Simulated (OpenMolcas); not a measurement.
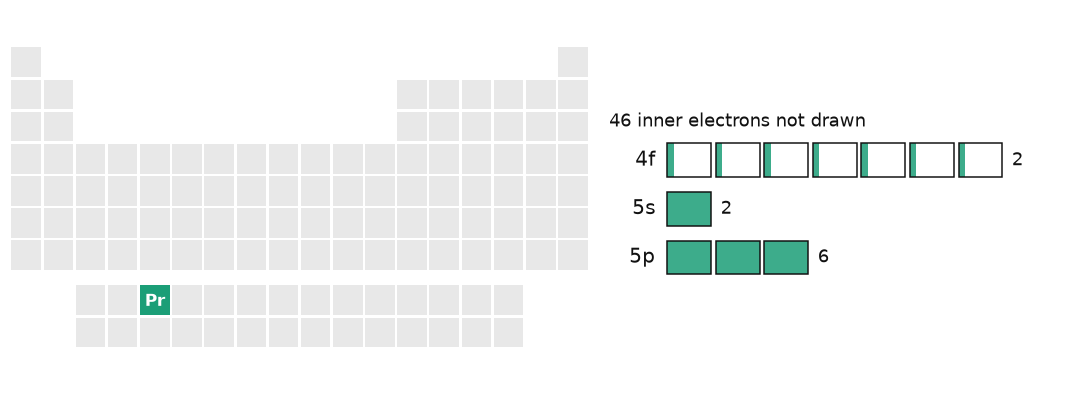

Fig. 1: Left, the place of praseodymium in the periodic table; right, the outer shells of the leading configuration of the lowest level: a box for each of the 2l + 1 orbitals, shaded by the share of the shell that is filled, with the electron count at the right.

**Pr³⁺: multiconfigurational calculation**

Pr³⁺, among 7 point charges of −0.5 e at 2.21 Å, pentagonal bipyramid (D5h), axial distortion 1.15, whose field is part of the energies. Computed at this level: state-averaged CASSCF, active space 2 electrons in the shell 4f, basis ANO-RCC-VDZP, DKH2 scalar Hamiltonian, spin-orbit coupling by RASSI with atomic mean-field integrals (OpenMolcas).

The input:
```
&GATEWAY
Coord
1

Pr 0.0 0.0 0.0
Basis=ANO-RCC-VDZP
Group=NoSym
NoMove
AngMom=0.0 0.0 0.0
AMFI
XField
7 Angstrom 0
2.210000 0.000000 0.000000 -0.500000
0.682928 2.101835 0.000000 -0.500000
-1.787928 1.299005 0.000000 -0.500000
-1.787928 -1.299005 0.000000 -0.500000
0.682928 -2.101835 0.000000 -0.500000
0.000000 0.000000 2.541500 -0.500000
0.000000 0.000000 -2.541500 -0.500000
&SEWARD
&RASSCF
FileOrb=start.orb
Symmetry=1
Spin=3
nActEl=2 0 0
Inactive=27
Ras2=7
CIRoot=21 21 1
SDav=21
CIMx=300
Iter=120 100
PrWF=0.3
OrbListing=Nothing
MaxOrb=0
>>> COPY $Project.JobIph JOB001
&RASSCF
FileOrb=start.orb
Symmetry=1
Spin=1
nActEl=2 0 0
Inactive=27
Ras2=7
CIRoot=28 28 1
SDav=28
CIMx=300
Iter=120 100
PrWF=0.3
OrbListing=Nothing
MaxOrb=0
CIOnly
>>> COPY $Project.JobIph JOB002
&RASSI
NrOfJobIphs=2 21 27
1 2 3 4 5 6 7 8 9 10 11 12 13 14 15 16 17 18 19 20 21
1 2 3 4 5 6 7 8 9 10 11 12 13 14 15 16 17 18 19 20 21 22 23 24 25 26 27
IphNames
JOB001
JOB002
EJob
SpinOrbit
DIPRint=1.0
SOCoupling=1000.0
Subsets=2
Property=9
'ANGMOM' 1 'ANGMOM' 2 'ANGMOM' 3 'MLTPL  1' 1 'MLTPL  1' 2 'MLTPL  1' 3
'AMFI' 1 'AMFI' 2 'AMFI' 3
SOProperty=3
'ANGMOM' 1 'ANGMOM' 2 'ANGMOM' 3
```

The file start.orb holds starting orbitals from an earlier step. A driver script formed the levels outside the program, from RASSI's spin-orbit matrix and the active-space energies, averaged over the components of each term or state.

Hardware: 1 CPU thread, shared host.

Command:
```bash
OMP_NUM_THREADS=1 MOLCAS_MEM=2252 MOLCAS_PROJECT=a pymolcas a.inp > a.log  # once for each step of the input, in one work folder
```

Output (extracts):
```
--- SEWARD ---
Basis set label: PR.ANO-RCC...7S6P4D2F1G.

      Electronic valence basis set:
      ------------------
      Associated Effective Charge  59.000000 au
      Associated Actual Charge     59.000000 au
      Nuclear Model: Point charge

      Shell  nPrim  nBasis  Cartesian Spherical Contaminant
         s      25       7        X
         p      22       6        X
         d      15       4                 X
         f      11       2                 X
         g       4       1                 X
                  Relativistic Douglas-Kroll-Hess integrals:
                    - DKH order of Hamiltonian: 2
                    - DKH order of Properties : 0
                  Atomic mean-field integrals
--- RASSCF ---
Wave function specifications:
      -----------------------------

      Number of closed shell electrons          54
      Number of electrons in active shells       2
      Max number of holes in RAS1 space          0
      Max nr of electrons in RAS3 space          0
      Number of inactive orbitals               27
      Number of active orbitals                  7
      Number of secondary orbitals              34
      Spin quantum number                      1.0
      State symmetry                             1
Orbital specifications:
      -----------------------

      Symmetry species                           1
                                                 a
      Frozen orbitals                            0
      Inactive orbitals                         27
      Active orbitals                            7
      RAS1 orbitals                              0
      RAS2 orbitals                              7
      RAS3 orbitals                              0
      Secondary orbitals                        34
      Deleted orbitals                           0
      Number of basis functions                 68
      Number of CSFs                            21
      Number of root(s) required                21
      Iter CI   SX   CI       RASSCF       Energy    max ROT     max BLB   max BLB  Level Ln srch  Step   QN
          iter iter root      energy       change     param      element    value   shift minimum  type update
 Nr of preliminary CI iterations:   1
      Total energies have been shifted. Add                -9000.00 au
        1   1    6    0  -230.82277516    0.00E+00  -7.48E-02   25  40 1 -1.83E-01*  0.42   0.00    SX    NO
        2   1    6    0  -230.87530873   -5.25E-02* -2.31E-02   22  51 1  5.07E-02*  0.58   0.00    SX    NO
        3   1    6    0  -230.87899605   -3.69E-03*  3.70E-03   25  37 1  1.46E-02*  0.55   0.00    SX    NO
        4   1    5    0  -230.87929662   -3.01E-04*  1.66E-03   25  37 1  4.27E-03*  0.56   0.00    SX    NO
        5   1    5    0  -230.87933010   -3.35E-05*  8.06E-04   25  37 1  2.03E-03*  0.56   1.26    QN   YES
        6   1    4    0  -230.87933549   -5.39E-06* -6.69E-05   25  32 1 -1.87E-04*  0.56   1.05    QN   YES
        7   1    4    0  -230.87933555   -6.68E-08* -4.96E-05   25  32 1 -9.07E-05   0.56   1.44    QN   YES
        8   1    4    0  -230.87933557   -1.49E-08* -1.18E-05   25  37 1 -2.00E-05   0.56   1.18    QN   YES
        9   1    3    0  -230.87933557   -1.19E-09   2.99E-06   25  37 1 -6.53E-06   0.56   1.25    QN   YES
      Convergence after  9 iterations
       10   1    3    0  -230.87933557   -1.36E-10   2.99E-06   27  31 1  1.75E-06   0.56   1.25    QN   YES
      Natural orbitals and occupation numbers for root  1
      sym 1:   0.018216   0.364373   0.617411   0.000000   0.617411   0.364373   0.018216
      Natural orbitals and occupation numbers for root  2
      sym 1:  -0.000000   0.372315   0.372315   0.020921   0.606765   0.606765   0.020921
      Natural orbitals and occupation numbers for root  3
      sym 1:   0.000000   0.020921   0.606765   0.372314   0.372314   0.606765   0.020921
::    RASSCF root number  1 Total energy:  -9230.90810566
::    RASSCF root number  2 Total energy:  -9230.90790058
::    RASSCF root number  3 Total energy:  -9230.90790058
::    RASSCF root number  4 Total energy:  -9230.90730757
::    RASSCF root number  5 Total energy:  -9230.90730757
::    RASSCF root number  6 Total energy:  -9230.90639732
::    RASSCF root number  7 Total energy:  -9230.90639732
::    RASSCF root number  8 Total energy:  -9230.90544757
::    RASSCF root number  9 Total energy:  -9230.90544757
::    RASSCF root number 10 Total energy:  -9230.90528752
::    RASSCF root number 11 Total energy:  -9230.90528738
::    RASSCF root number 12 Total energy:  -9230.87979945
::    RASSCF root number 13 Total energy:  -9230.87979945
::    RASSCF root number 14 Total energy:  -9230.87935212
::    RASSCF root number 15 Total energy:  -9230.87915351
::    RASSCF root number 16 Total energy:  -9230.87915351
::    RASSCF root number 17 Total energy:  -9230.87892632
::    RASSCF root number 18 Total energy:  -9230.87892632
::    RASSCF root number 19 Total energy:  -9230.78052643
::    RASSCF root number 20 Total energy:  -9230.78052642
::    RASSCF root number 21 Total energy:  -9230.77709682
--- RASSCF ---
Wave function specifications:
      -----------------------------

      Number of closed shell electrons          54
      Number of electrons in active shells       2
      Max number of holes in RAS1 space          0
      Max nr of electrons in RAS3 space          0
      Number of inactive orbitals               27
      Number of active orbitals                  7
      Number of secondary orbitals              34
      Spin quantum number                      0.0
      State symmetry                             1
Orbital specifications:
      -----------------------

      Symmetry species                           1
                                                 a
      Frozen orbitals                            0
      Inactive orbitals                         27
      Active orbitals                            7
      RAS1 orbitals                              0
      RAS2 orbitals                              7
      RAS3 orbitals                              0
      Secondary orbitals                        34
      Deleted orbitals                           0
      Number of basis functions                 68
      Number of CSFs                            28
      Number of root(s) required                28
      Iter CI   SX   CI       RASSCF       Energy    max ROT     max BLB   max BLB  Level Ln srch  Step   QN
          iter iter root      energy       change     param      element    value   shift minimum  type update
 Nr of preliminary CI iterations:   1
        1   1    0    0 -9230.81526145    0.00E+00   0.00E+00   32  57 1 -5.03E-03*  0.00   0.00    SX    NO
      Natural orbitals and occupation numbers for root  1
      sym 1:   0.103435   0.638235   0.014219   0.488221   0.014220   0.638235   0.103435
      Natural orbitals and occupation numbers for root  2
      sym 1:   0.000000   0.398171   0.531679   0.070150   0.398171   0.531679   0.070150
      Natural orbitals and occupation numbers for root  3
      sym 1:   0.070150   0.398171   0.000000   0.070150   0.531679   0.531679   0.398171
::    RASSCF root number  1 Total energy:  -9230.87649141
::    RASSCF root number  2 Total energy:  -9230.87617012
::    RASSCF root number  3 Total energy:  -9230.87617012
::    RASSCF root number  4 Total energy:  -9230.87548106
::    RASSCF root number  5 Total energy:  -9230.87548106
::    RASSCF root number  6 Total energy:  -9230.87522512
::    RASSCF root number  7 Total energy:  -9230.87522512
::    RASSCF root number  8 Total energy:  -9230.87501416
::    RASSCF root number  9 Total energy:  -9230.87501416
::    RASSCF root number 10 Total energy:  -9230.81122899
::    RASSCF root number 11 Total energy:  -9230.81122899
::    RASSCF root number 12 Total energy:  -9230.81055453
::    RASSCF root number 13 Total energy:  -9230.81055453
::    RASSCF root number 14 Total energy:  -9230.80894476
::    RASSCF root number 15 Total energy:  -9230.79191670
::    RASSCF root number 16 Total energy:  -9230.79187933
::    RASSCF root number 17 Total energy:  -9230.79187933
::    RASSCF root number 18 Total energy:  -9230.79172266
::    RASSCF root number 19 Total energy:  -9230.79172266
::    RASSCF root number 20 Total energy:  -9230.79131674
::    RASSCF root number 21 Total energy:  -9230.79131674
::    RASSCF root number 22 Total energy:  -9230.79043089
::    RASSCF root number 23 Total energy:  -9230.79043089
::    RASSCF root number 24 Total energy:  -9230.78875444
::    RASSCF root number 25 Total energy:  -9230.78875260
::    RASSCF root number 26 Total energy:  -9230.78571236
::    RASSCF root number 27 Total energy:  -9230.78571236
::    RASSCF root number 28 Total energy:  -9230.62298863
--- RASSI ---
SPIN-FREE ENERGIES:
  (Shifted by EMIN (a.u.) =      -9230.9081056585)

 SF State       Relative EMIN(au)   Rel lowest level(eV)    D:o, cm**(-1)      L_eff

     1             0.0000000000        0.0000000000              0.0000         5.0
     2             0.0002050743        0.0055803569             45.0086         5.0
     3             0.0002050772        0.0055804336             45.0092         5.0
     4             0.0007980895        0.0217171218            175.1604         5.0
     5             0.0007980895        0.0217171218            175.1604         5.0
     6             0.0017083360        0.0464861897            374.9364         5.0
     7             0.0017083360        0.0464861897            374.9364         5.0
     8             0.0026580841        0.0723301539            583.3820         5.0
     9             0.0026580841        0.0723301539            583.3820         5.0
    10             0.0028181384        0.0766854529            618.5099         5.0
    11             0.0028182775        0.0766892383            618.5404         5.0
    12             0.0283062131        0.7702512973           6212.4957         3.0
    13             0.0283062131        0.7702512973           6212.4957         3.0
    14             0.0287535339        0.7824235164           6310.6712         3.0
    15             0.0289521524        0.7878282029           6354.2630         3.0
    16             0.0289521530        0.7878282174           6354.2631         3.0
    17             0.0291793391        0.7940102670           6404.1247         3.0
    18             0.0291793391        0.7940102670           6404.1247         3.0
    22             0.0316142447        0.8602674243           6938.5247         4.0
    23             0.0319355391        0.8690102900           7009.0407         4.0
    24             0.0319355405        0.8690103272           7009.0410         4.0
    25             0.0326245996        0.8877605818           7160.2720         4.0
    26             0.0326245996        0.8877605818           7160.2720         4.0
    27             0.0328805393        0.8947250554           7216.4442         4.0
    28             0.0328805393        0.8947250554           7216.4442         4.0
    29             0.0330914957        0.9004654710           7262.7438         4.0
    30             0.0330914957        0.9004654710           7262.7438         4.0
    31             0.0968766720        2.6361485408          21261.9719         2.0
    32             0.0968766720        2.6361485408          21261.9719         2.0
    33             0.0975511248        2.6545013365          21409.9972         2.0
    34             0.0975511273        2.6545014046          21409.9977         2.0
    35             0.0991609006        2.6983055664          21763.3021         2.0
    36             0.1161889618        3.1616627157          25500.5295         6.0
    37             0.1162263271        3.1626794794          25508.7303         6.0
    38             0.1162263325        3.1626796259          25508.7315         6.0
    39             0.1163829977        3.1669427034          25543.1155         6.0
    40             0.1163829977        3.1669427034          25543.1155         6.0
    41             0.1167889137        3.1779882388          25632.2038         6.0
    42             0.1167889137        3.1779882388          25632.2038         6.0
    43             0.1176747638        3.2020934488          25826.6254         6.0
Eigenvalues of complex Hamiltonian:
   -----------------------------------
  (Shifted by EMIN (a.u.) =      -9230.9081056585)

 SO State       Relative EMIN(au)   Rel lowest level(eV)    D:o, cm**(-1)     J-value

     1            -0.0121008568        0.0000000000              0.0000         4.0
     2            -0.0118268343        0.0074565335             60.1410         3.9
     3            -0.0118268316        0.0074566054             60.1416         3.9
     4            -0.0110527451        0.0285205724            230.0339         3.5
     5            -0.0110527451        0.0285205725            230.0339         3.5
     6            -0.0100043680        0.0570483682            460.1261         2.9
     7            -0.0100043679        0.0570483683            460.1261         2.9
     8            -0.0095137525        0.0703986959            567.8038         1.6
     9            -0.0095137525        0.0703986959            567.8038         1.6
    10            -0.0016503216        0.2843735504           2293.6274         5.0
    11            -0.0014757010        0.2891252175           2331.9521         4.9
    12            -0.0014756984        0.2891252882           2331.9527         4.9
    13            -0.0009678970        0.3029432683           2443.4022         4.6
    14            -0.0009678970        0.3029432685           2443.4022         4.6
    15            -0.0002305250        0.3230081852           2605.2367         4.1
    16            -0.0002305249        0.3230081854           2605.2367         4.1
    17             0.0005278812        0.3436454687           2771.6876         3.3
    18             0.0005278812        0.3436454687           2771.6876         3.3
    19             0.0009427289        0.3549340495           2862.7362         1.8
    20             0.0009428444        0.3549371925           2862.7615         1.8
    21             0.0091716221        0.5788536401           4668.7695         6.0
    22             0.0093114847        0.5826594954           4699.4658         5.9
    23             0.0093114874        0.5826595693           4699.4664         5.9
    24             0.0097201058        0.5937786409           4789.1477         5.7
    25             0.0097201058        0.5937786408           4789.1477         5.7
    26             0.0103565315        0.6110966687           4928.8270         5.3
    27             0.0103565315        0.6110966686           4928.8270         5.3
    28             0.0111198791        0.6318684146           5096.3625         4.6
    29             0.0111198791        0.6318684146           5096.3625         4.6
    30             0.0117979448        0.6503195228           5245.1807         3.7
    31             0.0117979717        0.6503202542           5245.1866         3.7
    32             0.0119362808        0.6540838367           5275.5419         2.0
    33             0.0119362808        0.6540838367           5275.5419         2.0
    34             0.0200029205        0.8735882833           7045.9647         1.0
    35             0.0200029205        0.8735882833           7045.9647         1.0
    36             0.0203717272        0.8836240250           7126.9084         2.0
    37             0.0205055552        0.8872656709           7156.2803         1.8
    38             0.0205055557        0.8872656858           7156.2804         1.8
    39             0.0264848453        1.0499704429           8468.5827         4.0
    40             0.0265034972        1.0504779871           8472.6764         1.6
    41             0.0265034972        1.0504779871           8472.6764         1.6
Weights of the five most important spin-orbit-free states for each spin-orbit state.

 SO State  Total energy (au)           Spin-free states, spin, and weights
 -------------------------------------------------------------------------------------------------------
    1        -0.012101       1 1.0  0.4460    2 1.0  0.2644    3 1.0  0.2644   22 0.0  0.0247   14 1.0  0.0004
    2        -0.011827       2 1.0  0.4339    1 1.0  0.1939    5 1.0  0.1735    4 1.0  0.1735   23 0.0  0.0246
    3        -0.011827       3 1.0  0.4339    1 1.0  0.1939    4 1.0  0.1735    5 1.0  0.1735   24 0.0  0.0246
    4        -0.011053       4 1.0  0.3555    6 1.0  0.2247    7 1.0  0.2247    3 1.0  0.0655    2 1.0  0.0655
    5        -0.011053       5 1.0  0.3555    7 1.0  0.2247    6 1.0  0.2247    3 1.0  0.0655    2 1.0  0.0655
    6        -0.010004       6 1.0  0.2951    8 1.0  0.2944    9 1.0  0.2944    5 1.0  0.0361    4 1.0  0.0361
    7        -0.010004       7 1.0  0.2951    9 1.0  0.2944    8 1.0  0.2944    4 1.0  0.0361    5 1.0  0.0361
    8        -0.009514      10 1.0  0.3934   11 1.0  0.3934    8 1.0  0.0981    9 1.0  0.0664   28 0.0  0.0155
    9        -0.009514      10 1.0  0.3934   11 1.0  0.3934    9 1.0  0.0981    8 1.0  0.0664   27 0.0  0.0155
   10        -0.001650       2 1.0  0.5000    3 1.0  0.5000   16 1.0  0.0000   15 1.0  0.0000   19 1.0  0.0000
   11        -0.001476       1 1.0  0.4998    5 1.0  0.2392    4 1.0  0.2392    3 1.0  0.0218   24 0.0  0.0000
   12        -0.001476       1 1.0  0.4998    4 1.0  0.2392    5 1.0  0.2392    2 1.0  0.0218   23 0.0  0.0000
```

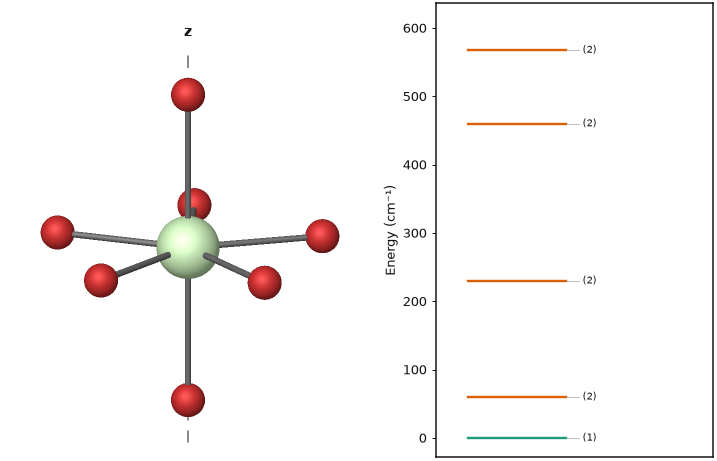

Fig. 2: Pr³⁺ (4f²) among 7 point charges of −0.5 e at 2.21 Å, arranged as: pentagonal bipyramid (D5h), axial distortion 1.15, with its levels. Labels give the representation in O, Td, D4 or D3 as the site allows (double group for half-integer spin) where it could be assigned and, in brackets, the degeneracy; spin-free states, where drawn, share the zero of the spin-orbit levels. The ground level is non-degenerate, 98 % from states of spin multiplicity 3 (of the 28 states of multiplicity 1, 27 enter the spin-orbit step), effective J = 4.00, with |mJ| = 0 the largest share (100 %). The next level lies at 60 cm⁻¹. The lowest J multiplet spreads over 568 cm⁻¹.

Results in brief:

```
                                 quantity                value
                                  outcome            converged
      energy of the lowest spin-free term  −9230.90811 hartree
    energy of the lowest spin-orbit level  −9230.92021 hartree
largest spread among components of a term             0.4 cm⁻¹
                                wall time                 11 s
```

Notes:

Without dynamic correlation the splittings between terms come out too large, often by 20 to 50 %. Caveats: point charges have no covalency.
